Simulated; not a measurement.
## Charge state −1 of V_F in NaF (Fm-3m)

How does the lattice of NaF (Fm-3m) respond to V_F at charge −1, and which states lie at the filling edge? The model is a cell of 54 host atoms with 1 F taken out.

Method: plane-wave PAW DFT, PBEsol, HSE06 and PBE0 form with 0.526 exact exchange; relaxation and single points of a defect supercell at fixed charge in a uniform background.

## (1) The starting structure

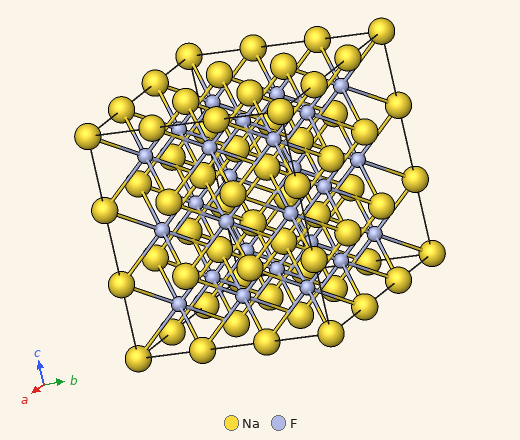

The cell as given, slightly off an axis (sodium yellow, fluorine light blue). Bonds to atoms that aren't drawn are left out. Some periodic images of atoms are drawn too.

The cell holds 53 atoms: 27 Na and 26 F. Cell: a = 9.816 Å, b = 9.816 Å, c = 9.816 Å, α = 60.0°, β = 60.0°, γ = 60.0°. It derives from NaF (space group Fm-3m). Nearest the centre at fractional (0.500, 0.500, 0.500): Na50 at 2.31 Å, Na46 at 2.31 Å, Na28 at 2.31 Å, Na44 at 2.31 Å, Na34 at 2.31 Å, Na32 at 2.31 Å, F26 at 3.27 Å, F43 at 3.27 Å. The cell carries charge −1.

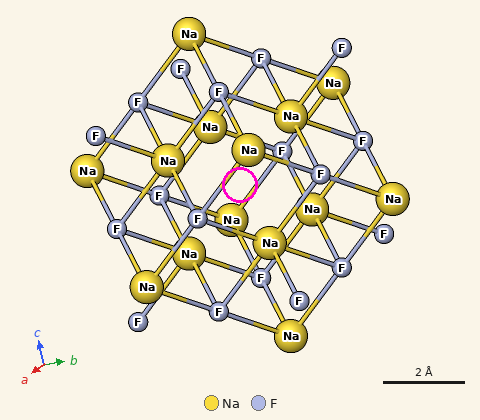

The atoms within 5 Å of the centre. A ring marks the centre wherever it is empty.

Structure file:

```xyz
53
Lattice="0.0000 6.9412 6.9412 6.9412 0.0000 6.9412 6.9412 6.9412 0.0000" Properties=species:S:1:pos:R:3 pbc="T T T"
Na    0.0000    0.0000    0.0000
F     2.3138    2.3138    2.3138
Na    2.3137    2.3137    0.0000
F     4.6275    4.6275    2.3138
Na    4.6275    4.6275    0.0000
F     6.9412    6.9412    2.3138
Na    2.3137    0.0000    2.3137
F     4.6275    2.3138    4.6275
Na    4.6274    2.3137    2.3137
F     6.9412    4.6275    4.6275
Na    6.9412    4.6275    2.3137
F     9.2550    6.9412    4.6275
Na    4.6275    0.0000    4.6275
F     6.9412    2.3138    6.9412
Na    6.9412    2.3137    4.6275
F     9.2550    4.6275    6.9412
Na    9.2550    4.6275    4.6275
F    11.5687    6.9412    6.9412
Na    0.0000    2.3137    2.3137
F     2.3138    4.6275    4.6275
Na    2.3137    4.6274    2.3137
F     4.6275    6.9412    4.6275
Na    4.6275    6.9412    2.3137
F     6.9412    9.2550    4.6275
Na    2.3137    2.3137    4.6274
F     4.6275    4.6275    6.9412
Na    4.6274    4.6274    4.6274
Na    6.9412    6.9412    4.6274
F     9.2550    9.2550    6.9412
Na    4.6275    2.3137    6.9412
F     6.9412    4.6275    9.2550
Na    6.9412    4.6274    6.9412
F     9.2550    6.9412    9.2550
Na    9.2550    6.9412    6.9412
F    11.5687    9.2550    9.2550
Na    0.0000    4.6275    4.6275
F     2.3138    6.9412    6.9412
Na    2.3137    6.9412    4.6275
F     4.6275    9.2550    6.9412
Na    4.6275    9.2550    4.6275
F     6.9412   11.5687    6.9412
Na    2.3137    4.6275    6.9412
F     4.6275    6.9412    9.2550
Na    4.6274    6.9412    6.9412
F     6.9412    9.2550    9.2550
Na    6.9412    9.2550    6.9412
F     9.2550   11.5687    9.2550
Na    4.6275    4.6275    9.2550
F     6.9412    6.9412   11.5687
Na    6.9412    6.9412    9.2550
F     9.2550    9.2550   11.5687
Na    9.2550    9.2550    9.2550
F    11.5687   11.5687   11.5687
```

Known beforehand: the electronic dielectric constant, 1.90, and the static one, 5.29, computed on the host (DFPT, PBEsol).

The cell's shortest repeat is 9.8 Å.

## (2) Geometry, PBEsol

Random displacements of about 0.05 Å break the site symmetry at the start, so that the relaxation can reach a distorted minimum if there is one. Forces are taken at one point at (¼, ¼, ¼). The cell holds 1 electron more than the neutral one, with a uniform background that keeps it neutral on the whole.

qm1.relax/input.yaml reads:

```yaml
crystal:
  lattice:
    - [0.0, 2.31374787, 2.31374787]
    - [2.31374787, 0.0, 2.31374787]
    - [2.31374787, 2.31374787, 0.0]
  atoms:
    - { symbol: Na, position: [0.0, 0.0, 0.0] }
    - { symbol: F, position: [0.5, 0.5, 0.5] }
  supercell: [3, 3, 3]
  defects: [{ vacancy: 27 }]
total_charge: -1
basis:
  ecutwfc: 420
  xc_grid: 2
hamiltonian:
  xc: pbesol
kpoints:
  mp_grid: { grid: [1, 1, 1], shift: [0.25, 0.25, 0.25] }
scf:
  occupations: { method: fixed }
  max_iter: 60
output:
  forces: true
  charged_corrections:
    epsilon: 1.9
    static_epsilon: 5.29
    defect_position: [0.5, 0.5, 0.5]
relax:
  f_tol: 0.02
  max_steps: 60
  random_displacement: { amplitude: 0.05, seed: 2497 }
checkpoint:
  write: "../qm1.relax.run"
  compress: false
  write_wavefunctions: true
  write_every: 100000
```

The run is started by

```
$ dft run input.yaml --threads 32 --pin off --max-ram 84787MiB --backend cuda --events-out ev --progress --plain --runs-dir out --max-vram 78GiB
```

Numbers of over 12 decimals in the logs are rounded to 6 here.

What it wrote:

```text
[... repeated set-up lines and file paths are left out, and long positions are rounded to six places ...]
Engine: dft, aarch64-unknown-linux-gnu
Pseudopotentials: kind: paw
Pseudopotential: Na, paw, valence charge 9, recommended cutoff 420 eV (normal), Na.paw
Pseudopotential: F, paw, valence charge 7, recommended cutoff 420 eV (normal), F.paw
Functional definition: PBEsol
  exchange = pbesol_x
  correlation = pbesol_c
device memory: the entry about to start is reckoned to put 3.2 GiB on a device that reports 176.8 GiB free (of which the cap on the GPU budget leaves the run 78.0 GiB)
GPU FFT provider: cuFFT
GPU libraries: cuBLAS 13.8.1, cuFFT 12.4.0, cuSOLVER 12.3.2
GPU matrix products: emulated (plane waves: as basis.precision tells), large ones in fixed point in workspaces of 1.00 GiB
Crystal: 53 atoms, lattice volume = 668.870 Å³
Basis set: ecut = 420 eV, 13107 PW (Γ), exchange–correlation on 144×144×144 points (8 copies of the dense FFT grid, shifted against one another)
Bands: 266, of which v1, the nominal top of the filled ones, is band 213 counted from 1 (212 counted from 0)
Symmetry: 1 space group operations
k-points: 1
Non-local potential: Na, projectors of the file, l = 0: 3, l = 1: 2, l = 2: 1
Non-local potential: F, projectors of the file, l = 0: 2, l = 1: 2, l = 2: 1
PAW form: soft (Blöchl's): semilocal exchange-correlation on the pseudo side does not see the compensation charge
PAW frozen core: Na, regenerated for the run's functional, and the local potential with it (the file was generated under x = pbe(κ = 0.804, μ = 0.219515), c = pbe(β = 0.066725))
PAW frozen core: F, regenerated for the run's functional, and the local potential with it (the file was generated under x = pbe(κ = 0.804, μ = 0.219515), c = pbe(β = 0.066725))
PAW one-centre angular grid: Na, 110 points (default); XC on 64 Gauss nodes
PAW one-centre angular grid: F, 110 points (default); XC on 64 Gauss nodes
Initial density: superposition of atomic densities (neutral atoms scaled as one to the charged cell's electrons: chi_scale 0, normalization atom), corrected by the library's trained network
Initial wavefunctions: pseudopotential atomic-orbital guess
GPU buffer pool allocated for 373248 grid points (all kernels)
GPU transforms: local potential and band sums: pruned to the plane-wave sphere, on 72×72×72
Functional: x = pbesol(κ = 0.804, μ = 0.123457), c = pbesol(β = 0.046)
SCF iter   1: F=—  HF=-60721.965091 eV  |Δ(HF+E_count)|=         —  Δρ=2.38e-2  dr2=6.59e0  Hψ=769
preconditioner: auto → Resta (q_TF=auto, 2.531 Å⁻¹)  ε∞=2.5  [insulator: Δε(μ)=2.504 eV  Ē_g=22.947 eV  n_scr=168 (ndim 8)  ℏωp=27.7 eV  f_vac=0.121  ε∞_Penn≈2.5]
SCF iter   2: F=—  HF=-60720.262596 eV  |Δ(HF+E_count)|=    1.70e0  Δρ=7.75e-3  dr2=1.04e0  Hψ=343
SCF iter   3: F=—  HF=-60720.022994 eV  |Δ(HF+E_count)|=   2.40e-1  Δρ=3.19e-3  dr2=6.07e-2  Hψ=408
SCF iter   4: F=—  HF=-60720.015281 eV  |Δ(HF+E_count)|=   7.71e-3  Δρ=1.01e-3  dr2=9.23e-3  Hψ=298
SCF iter   5: F=—  HF=-60720.018363 eV  |Δ(HF+E_count)|=   3.08e-3  Δρ=4.68e-4  dr2=5.14e-3  Hψ=347
SCF iter   6: F=—  HF=-60720.017500 eV  |Δ(HF+E_count)|=   8.62e-4  Δρ=1.19e-4  dr2=4.53e-4  Hψ=261
SCF iter   7: F=—  HF=-60720.017476 eV  |Δ(HF+E_count)|=   2.43e-5  Δρ=9.30e-5  dr2=8.54e-5  Hψ=296
SCF iter   8: F=—  HF=-60720.017465 eV  |Δ(HF+E_count)|=   1.06e-5  Δρ=2.66e-5  dr2=2.74e-5  Hψ=325
SCF iter   9: F=-60720.017460 eV  HF=-60720.017460 eV  |Δ(HF+E_count)|=   5.33e-6  Δρ=3.76e-6  dr2=1.09e-7  Hψ=677
SCF 1 converged in 9 iterations: F = -60720.017460 eV  dr2 = 1.09e-7
  greatest PAW one-centre occupation: 0.999 electrons in one spin orbital (limit 2), on the Na atom at site 43 (counted from 0), in its partial waves of l = 0
relax step   1: F+E_penalty+E_count = -60720.01746011 eV  Δ(F+E_penalty+E_count) = +0.000e0 eV  max|allowed force component| = 3.968e-1 eV/Å  Δτ_max = 0.0000 Å  (9 SCF iters, dr2 threshold 1.00e-5 eV, accepted)
[... the SCF cycles and remarks between the steps are left out from here to the last step ...]
relax step   2: F+E_penalty+E_count = -60720.19803863 eV  Δ(F+E_penalty+E_count) = -1.806e-1 eV  max|allowed force component| = 2.623e-1 eV/Å  Δτ_max = 0.0511 Å  (6 SCF iters, dr2 threshold 9.84e-6 eV, accepted)
relax step   3: F+E_penalty+E_count = -60720.31112651 eV  Δ(F+E_penalty+E_count) = -1.131e-1 eV  max|allowed force component| = 1.167e-2 eV/Å  Δτ_max = 0.0672 Å  (6 SCF iters, dr2 threshold 4.30e-6 eV, accepted)
iter 1 solved again at ethr=5.71e-10 eV; its pass at ethr=3.10e-3 eV (dr2=2.43e-6 eV) is discarded
SCF iter   1: F=—  HF=-60720.310909 eV  |Δ(HF+E_count)|=         —  Δρ=2.21e-5  dr2=2.44e-6  Hψ=661
SCF iter   2: F=—  HF=-60720.311127 eV  |Δ(HF+E_count)|=   2.18e-4  Δρ=1.09e-5  dr2=7.46e-7  Hψ=430
SCF iter   3: F=—  HF=-60720.311127 eV  |Δ(HF+E_count)|=   2.48e-7  Δρ=5.76e-6  dr2=2.36e-7  Hψ=296
SCF iter   4: F=-60720.311127 eV  HF=-60720.311127 eV  |Δ(HF+E_count)|=   1.50e-7  Δρ=2.66e-6  dr2=2.85e-8  Hψ=696
SCF 4 converged in 4 iterations: F = -60720.311127 eV  dr2 = 2.85e-8
relax step   4: F+E_penalty+E_count = -60720.31112722 eV  Δ(F+E_penalty+E_count) = -7.048e-7 eV  max|allowed force component| = 1.156e-2 eV/Å  Δτ_max = 0.0000 Å  (4 SCF iters, accepted)
NSCF: frozen V_eff on 1 k-points
the search or the solves at the SCF's close seem to have found levels that the self-consistency loop had missed (the run counts 2). By its estimate they hold under 1e-12 electrons; where the run keeps them, the occupations were computed again with them
SCF converged after 4 iterations
Free energy (F): -60720.311127 eV
Harris-Foulkes:  -60720.311127 eV  (|F-HF|=1.39e-8)
Internal energy: -60720.311127 eV  (E = F + TS)
E sigma→0 (E₀):  -60720.311127 eV
Fermi energy:    6.382771 eV
--- Per-component energies (eV) ---
  E_band       = -6290.739998
  E_kinetic    = 8672.533067
  E_local      = -45774.660076  (includes V_loc(G=0)·N_el)
  E_nonlocal   = 5053.596890
  E_hartree    = 16269.625967
  E_xc         = -3116.671710
  E_vxc        = -4024.020623  (∫ρ·V_xc dr)
  E_paw        = -11876.198837  (= ΣΔE_a)
  E_vpaw       = -2757.514931  (= ΣTr[D̂ρ^β])
  E_aug_tail   = 0.051518  (compensation charges beyond the density's cutoff)
  E_ewald      = -29951.168187
  E_core_change = 2.580240  (= ΣΔE_core)
  E_smearing   = -0.000000  (= −TS)
  E_closure    = 0.000000  (closes the sum)
  E_deformation_potential = -12.852904  (in the stress; not in F)
  Σ components = -60720.311127   (vs F -60720.311127, Δ=0.00e0)
--- Forces (eV/Å), atoms counted from 1 ---
  atom   1  Na    -0.00075827     0.00099553    -0.00015917
  atom   2  F     -0.00008792     0.00039379     0.00636295
  [... 4 atoms left out ...]
  [... 47 more lines of this table ...]
  max |Σ_I F_I| component: 8.47e-5 eV/Å
--- Charged-cell corrections in eV (Makov–Payne, q = -1.000 e, ε = 5.290) ---
  F (periodic)     = -60720.311127  (uncorrected; the corrections below are reported, never added to it)
  E_corr1          = +0.449495  (monopole, q²α_M/2εL)
  F Makov-Payne    = -60719.861632  (F + E_corr1; no measured alignment; for a localised charge, not one spread in a band: unchecked)
  no potential alignment in this run, which stands beside a crystal: run the host's input off dft write-host-input, and read the two finished runs by dft place-levels (neither reads a slab, a wire or a sheet, whose cell leaves a vacuum)
--- Band table (eV) ---
  k-point 0: bands = ["-45.9539", "-45.9104", "-45.9054", "-45.9040", "-45.9036", "-45.9018", "-45.9013", "-45.9001", "-45.8973", [... rest cut ...]
--- Relaxed structure (4 steps of the walk, 4 accepted, 0 SCFs on fresh bases) ---
  F+E_penalty+E_count = -60720.31112722 eV   max|allowed force component| = 1.156e-2 eV/Å
  atoms:
    - { symbol: Na, position: [0.000520, -3.60931938235791e-5, 6.265126159251918e-5] }
    - { symbol: F, position: [0.166986, 0.166448, 0.166515] }
    [... 4 atoms left out ...]
  [... 47 more lines of this table ...]
```

The job ended after 2.2 s (1 × NVIDIA GB200 with 32 threads of Arm Neoverse V2, shared host; peak memory 1.2 GiB).

Relaxation path:

```tsv
step	energy less that of the first step (eV)	largest force component (eV/Å)
1	0.0000	0.3968
2	-0.1806	0.2623
3	-0.2937	0.0117
4	-0.2937	0.0116
```

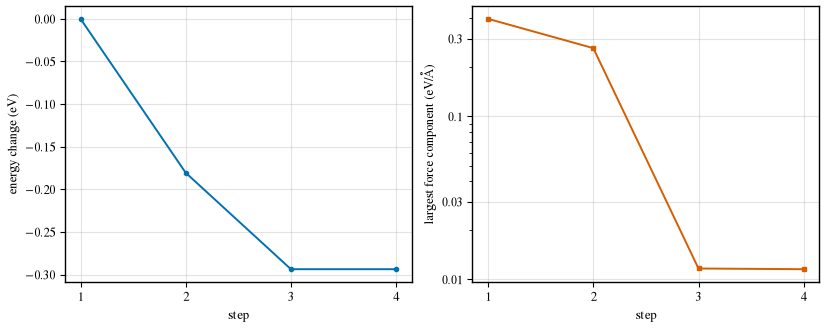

Energy and largest force along the relaxation.

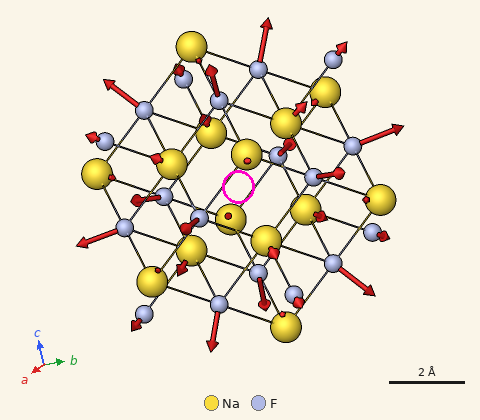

Displacements in the relaxation from the typed sites near the centre, exaggerated, the mean shift taken out; the longest in the cell stands for 0.05 Å. A ring marks the centre wherever it is empty.

The atoms that moved most (Å, from the sites as typed, ahead of the random displacement, the mean shift of all atoms taken out):

```tsv
atom	dx	dy	dz	length
F16	0.038	-0.037	-0.002	0.053
F10	-0.002	-0.035	-0.039	0.052
F45	0.001	0.036	0.036	0.051
F33	0.036	0.002	0.036	0.051
F12	0.037	0.000	-0.035	0.051
F26	-0.037	-0.036	-0.001	0.051
F22	-0.036	0.000	-0.036	0.051
F31	0.001	-0.036	0.036	0.051
```

The largest force component ends at 0.0116 eV/Å, within the tolerance of 0.02 eV/Å. The energy fell by 0.29 eV, counted from the randomly displaced start.

The atoms nearest to the centre after the run:

```tsv
atom	distance (Å)
Na32	2.330
Na28	2.332
Na44	2.335
Na34	2.336
Na46	2.336
Na50	2.340
F10	3.319
F22	3.321
F12	3.321
F26	3.321
F24	3.321
F43	3.322
F16	3.322
F31	3.323
F29	3.324
F39	3.325
```

## (3) Relaxation, HSE06

A change of functional changes the forces, most of all where a carrier localises, so the structure is relaxed again under HSE06.

The sampling is now the zone centre alone.

qm1.hrelax/input.yaml reads:

```yaml
crystal:
  checkpoint: "../qm1.relax.run"
  host: checkpoint
total_charge: -1
basis:
  ecutwfc: 420
  xc_grid: 2
hamiltonian:
  xc: hse06
kpoints:
  mp_grid: { grid: [1, 1, 1] }
scf:
  occupations: { method: fixed }
  max_iter: 60
output:
  forces: true
  charged_corrections:
    epsilon: 1.9
    static_epsilon: 5.29
    defect_position: [0.5, 0.5, 0.5]
relax:
  f_tol: 0.03
  max_steps: 40
  escape_saddle: false
checkpoint:
  read: "../qm1.relax.run"
  write: "../qm1.hrelax.run"
  compress: false
  write_wavefunctions: true
  write_every: 100000
```

What it wrote:

```text
[...]
Warning: checkpoint.read: hamiltonian.xc differs: saved pbesol, current hse06; the SCF iterates under this deck's functional from the saved state
crystal.checkpoint: the structure is that of <dir>, a `relax` run, at its step 4: its result, under pbesol at a charge of -1 e; 53 atoms read, 0 with a starting moment; this deck's functional is hse06; crystal.structure_sha256 for this input is
exact exchange: scf.exx.singularity resolves to wigner_seitz, which cuts the screened interaction at the faces of the exchange supercell's Wigner-Seitz cell, so that each pair interacts once, at the shortest of its separations (the periodic images that this [...]
[...]
davidson cushion auto → on  (no smearing: the cushion is to keep the highest requested band from converging to the state above it; pin scf.eigensolver.cushion to override)
[...]
GPU FFT provider: cuFFT
GPU libraries: cuBLAS 13.8.1, cuFFT 12.4.0, cuSOLVER 12.3.2
[...]
Crystal: 53 atoms, lattice volume = 668.870 Å³
Basis set: ecut = 420 eV, 13107 PW (Γ), exchange–correlation on 144×144×144 points (8 copies of the dense FFT grid, shifted against one another)
Bands: 266, of which v1, the nominal top of the filled ones, is band 213 counted from 1 (212 counted from 0)
Symmetry: 1 space group operations
[...]
k-points: 1
[...]
GPU buffer pool allocated for 373248 grid points (all kernels)
[...]
SCF iter   8: F=-61211.808264 eV  HF=-61211.808264 eV  |Δ(HF+E_count)|=   2.57e-7  Δρ=1.87e-6  dr2=1.07e-8  Hψ=811
SCF 1 converged in 8 iterations: F = -61211.808264 eV  dr2 = 1.07e-8
[...]
Exchange kernel: α = 0.2500, screened, ω = 0.2079 Å⁻¹, Wigner–Seitz truncation, v(0) = 847.1960 eV·Å³, q-mesh 1×1×1, nearest image of the exchange supercell L = 9.82 Å, pair-density grid 40×40×40, without the augmentation charges, whose exchange is taken in [...]
Frozen-core exchange: fock
[...]
SCF iter   7: F=-61212.049107 eV  HF=-61212.049108 eV  |Δ(HF+E_count)|=   4.55e-5  Δρ=2.36e-5  dr2=8.23e-6  Hψ=620
SCF 2 stopped early in 7 iterations: F = -61212.049107 eV  dr2 = 8.23e-6
  Residual-converged pass: ⟨swp⟩=4.0  Hψ=776  notcnv=0  max |occ|·‖R‖ = 6.4e-6 eV (tolerance 6.7e-6 eV)  dr2=8.22e-6  dr2_onsite=1.63e-7  max |Δocc| = 0.0e0
hybrid outer 1: dexx = +9.864e-2 eV, tail = 1.78e-4 eV
SCF iter   1: F=—  HF=-61212.049052 eV  |Δ(HF+E_count)|=         —  Δρ=5.16e-5  dr2=4.04e-5  Hψ=664
[...]
SCF iter   5: F=-61212.049047 eV  HF=-61212.049047 eV  |Δ(HF+E_count)|=  4.37e-11  Δρ=7.43e-7  dr2=1.02e-8  Hψ=625
SCF 3 converged in 5 iterations: F = -61212.049047 eV  dr2 = 1.02e-8
[...]
hybrid outer 2: dexx = +3.899e-6 eV, tail = 5.32e-8 eV, Δε = 2.62e-3 eV (about 4.91e-5 eV left of the loop's levels), ΔF = 4.87e-3 eV/Å (tail 4.28e-4)
relax step   1: F+E_penalty+E_count = -61212.04904704 eV  Δ(F+E_penalty+E_count) = +0.000e0 eV  max|allowed force component| = 6.118e-2 eV/Å  Δτ_max = 0.0000 Å  (20 SCF iters, accepted)
[...]
relax step   2: F+E_penalty+E_count = -61212.05425284 eV  Δ(F+E_penalty+E_count) = -5.206e-3 eV  max|allowed force component| = 3.225e-2 eV/Å  Δτ_max = 0.0096 Å  (10 SCF iters, accepted)
[...]
relax step   3: F+E_penalty+E_count = -61212.05633723 eV  Δ(F+E_penalty+E_count) = -2.084e-3 eV  max|allowed force component| = 5.032e-3 eV/Å  Δτ_max = 0.0097 Å  (10 SCF iters, accepted)
hybrid SCF converged: 2 outer / 10 inner (+0 warm-up), last move |dexx| = 2.33e-6 eV, tail = 8.80e-8 eV
Stability not checked: this state was not tested for a lower state beside it, because the functional holds exact exchange (a hybrid, or Hartree-Fock), whose exchange loop this test does not read (fock_operator; see scf.lower_state_search)
Free energy (F): -61212.056337 eV
[...]
Internal energy: -61212.056337 eV  (E = F + TS)
E sigma→0 (E₀):  -61212.056337 eV
Fermi energy:    6.281111 eV
[...]
--- Forces (eV/Å), atoms counted from 1 ---
  atom   1  Na    -0.00009489     0.00007568     0.00012355
  atom   2  F      0.00159399     0.00130861     0.00121883
  [... 4 atoms left out ...]
  [... 47 more lines of this table ...]
  max |Σ_I F_I| component: 3.39e-4 eV/Å
--- Charged-cell corrections in eV (Makov–Payne, q = -1.000 e, ε = 5.290) ---
[...]
E_corr1          = +0.449495  (monopole, q²α_M/2εL)
[...]
--- Band table (eV) ---
[...]
guard bands above this table: 25 of the run's 266 bands. The solve was not asked for them (output.publish_guard_bands: true or output.eigenvalues: true publishes all)
--- Relaxed structure (3 steps of the walk, 3 accepted, 0 SCFs on fresh bases) ---
  F+E_penalty+E_count = -61212.05633723 eV   max|allowed force component| = 5.032e-3 eV/Å
  atoms:
    - { symbol: Na, position: [0.000551, -2.846610887934732e-5, 1.8222967027303207e-6] }
    - { symbol: F, position: [0.167044, 0.166461, 0.166462] }
    [... 4 atoms left out ...]
  [... 47 more lines of this table ...]
```

It took 7.1 s on 1 × NVIDIA GB200 with 32 threads; peak memory 1.3 GiB.

Relaxation path:

```tsv
step	energy less that of the first step (eV)	largest force component (eV/Å)
1	0.0000	0.0612
2	-0.0052	0.0322
3	-0.0073	0.0050
```

The atoms that moved most (Å):

```tsv
atom	dx	dy	dz	length
F43	-0.012	-0.001	0.011	0.016
F24	0.002	0.010	-0.009	0.014
F29	0.010	0.009	0.000	0.014
F39	-0.009	0.009	-0.001	0.013
Na34	-0.012	0.002	-0.001	0.012
Na50	-0.001	-0.001	-0.012	0.012
F31	-0.001	-0.009	0.008	0.012
F22	-0.008	0.000	-0.009	0.012
```

The largest force component ends at 0.0050 eV/Å, within the tolerance of 0.03 eV/Å. The energy fell by 0.01 eV.

The atoms nearest to the centre after the run:

```tsv
atom	distance (Å)
Na32	2.320
Na28	2.320
Na34	2.324
Na44	2.324
Na46	2.328
Na50	2.328
F10	3.330
F12	3.332
F16	3.332
F22	3.332
F26	3.333
F31	3.335
F24	3.335
F29	3.337
F33	3.338
F43	3.338
```

[end of part 1 of 2]

[Logs are printed without paths, hosts, clocks, repeated set-up lines and the standing remarks that a program may print on its own settings, such as how far it seeks lower states.]

[Hosts, paths, dates, database ids (printed as entryN), source tags and the programs' standing remarks are cut or masked in the printed files.]

[A defect's name tells the site on which it was built; relaxed atoms can leave that site.]

[For some hosts the program warned that the k-mesh of the response run may be too coarse for force constants and the static dielectric constant; such warnings are not shown here.]
